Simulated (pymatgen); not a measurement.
# Diffraction lines of BaMn₂As₂

BaMn₂As₂ is tetragonal, space group I4/mmm (No. 139). This is a computed pattern, not a measured one: kinematic X-ray intensities for X-rays of 0.6887 Å from 1° to 35°, with the atoms at rest and neutral spherical atoms. Lines under 0.5 % of the strongest are left out.

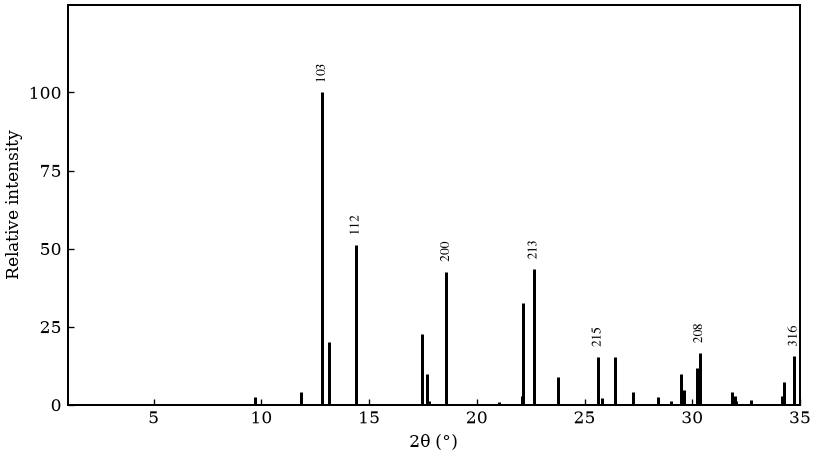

## Questions

1. Which spacing of lattice planes gives the strongest line?
2. Where would the line at 14.39° stand with Co Kα radiation (1.79026 Å)?
3. (200) stands at 18.59° and (008) at 23.76°. What are a and c of this tetragonal cell?

## Answers

1. d = λ / (2 sin θ) = 0.6887 / (2 × sin 6.415°) = 3.082 Å; the planes are (103).
2. The spacing stays at 2.749 Å, so sin θ = 1.79026 / (2 × 2.749) = 0.3256 and 2θ = 38.0°.
3. (200) gives a = d√(h² + k²) = 2.132 × 2.000 = 4.26 Å; (008) gives c = 8d = 8 × 1.673 = 13.38 Å.

Measured cost: 1.5 s on 1 thread of Intel Xeon Platinum 8488C (Sapphire Rapids), shared host (pymatgen, X-ray powder pattern, BaMn2As2).
